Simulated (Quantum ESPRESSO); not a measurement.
Consider GeSe (Fm-3m).

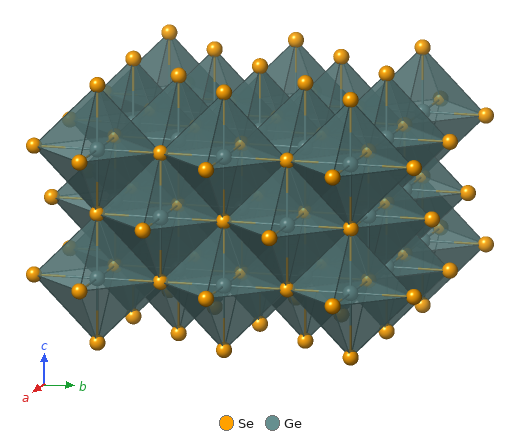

The structure (selenium orange, germanium teal). 2×2×1 conventional cells are drawn. Some periodic images of atoms are drawn too.

```
Se Ge
1.0
     0.00000    2.80845    2.80845
     2.80845    0.00000    2.80845
     2.80845    2.80845    0.00000
Se Ge
1 1
Cartesian
  2.8085 2.8085 2.8085
  0.0000 0.0000 0.0000
```

Absorber: atom 2, with 6 Se at 2.81 Å (octahedral, site symmetry m-3m). Method: Quantum ESPRESSO XSpectra, LDA, excited-electron core hole (neutral cell), 8-atom cell with 5.6 Å between holes, 4×4×4 k points, dipole transitions, Lorentzian half width 0.98 eV up to 4 eV, rising linearly to 1.75 eV at 25 eV (not a setting of the program: the run's 0.4 eV curve was folded afterwards with a further Lorentzian).

What does the Ge K edge look like?

Main maxima up to 30 eV above the zero (height): 1.6 eV (2.12), 3.3 eV (1.98), 11.9 eV (0.89) and 17.8 eV (0.90). A K edge sees empty p states on the absorber. 

The Ge K spectrum (energy from the energy zero of the input (xe0, at the border of filled and empty states); intensity scaled to a mean of 1 over the first 20 eV; folded afterwards to Lorentzian half width 0.98 eV up to 4 eV, rising linearly to 1.75 eV at 25 eV; the points at xe0, where the cut of filled states can leave a spike, are interpolated):

| E (eV) | intensity |
| --- | --- |
| -2.0 | 0.28 |
| -0.5 | 0.75 |
| 1.0 | 1.82 |
| 2.5 | 1.88 |
| 4.0 | 1.75 |
| 5.5 | 0.88 |
| 7.0 | 0.60 |
| 8.5 | 0.52 |
| 10.0 | 0.68 |
| 11.5 | 0.87 |
| 13.0 | 0.76 |
| 14.5 | 0.74 |
| 16.0 | 0.76 |
| 17.5 | 0.89 |
| 19.0 | 0.85 |
| 20.5 | 0.77 |
| 22.0 | 0.76 |
| 23.5 | 0.76 |
| 25.0 | 0.77 |
| 26.5 | 0.77 |
| 28.0 | 0.72 |
| 29.5 | 0.76 |
| 31.0 | 0.86 |

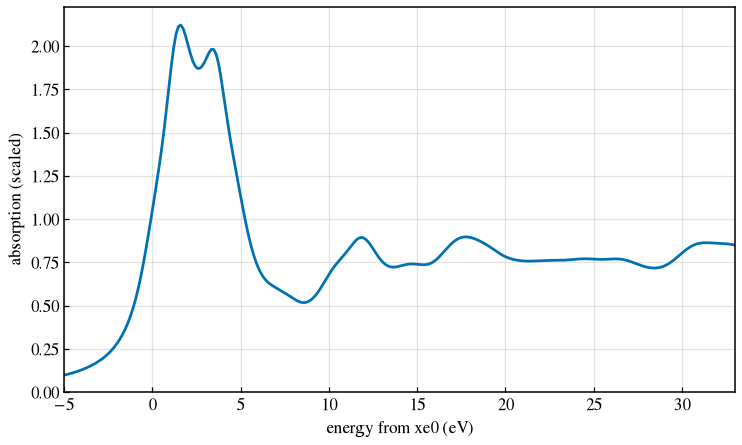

The Ge K edge.

The unit cell's mesh shows no gap over 0.35 eV. That is right for a metallic compound; for a small-gap or correlated insulator it would be the fault of the functional or of the assumed magnetic order, and the hole would be screened too well. The holes are only 5.6 Å apart, so the shape is probably not converged with cell size; no larger cell was run here. The structure is a computed Materials Project entry and may be a hypothetical form.

Run times and hardware (LDA, GeSe, cutoff 40 Ry), all on 4 MPI ranks of Intel Xeon Platinum 8488C (Sapphire Rapids), shared host:

| program | run | atoms | k-mesh | core hole | wall time |
| --- | --- | --- | --- | --- | --- |
| Quantum ESPRESSO's pw.x | SCF | 2 | 8×8×8 | – | 2.1 s |
| Quantum ESPRESSO's pw.x | SCF | 8 | 5×5×5 | XCH | 5.9 s |
| Quantum ESPRESSO's xspectra.x | absorption spectrum | 8 | 4×4×4 | XCH | 13 s |

Each time is that of one step. Some steps read the files of earlier runs, which need not all be listed here.

[Banner, clock and machine lines of the logs are left out without a mark of their own.]

[Logs are printed without paths, hosts, clocks, repeated set-up lines and the standing remarks that a program may print on its own settings, such as how far it seeks lower states.]

[Hosts, paths, dates, database ids (printed as entryN), source tags and the programs' standing remarks are cut or masked in the printed files.]

[Lists of maxima count a maximum above −3 eV only where it reaches 4 % of the highest in the window and stands out from its surroundings by 2 % of it (1.5 % where it reaches 55 %); shoulders and weaker maxima are passed over, and of the rest the first, up to two pre-edge ones and the few strongest are named.]

[This study's Quantum ESPRESSO runs used version 7.5.]
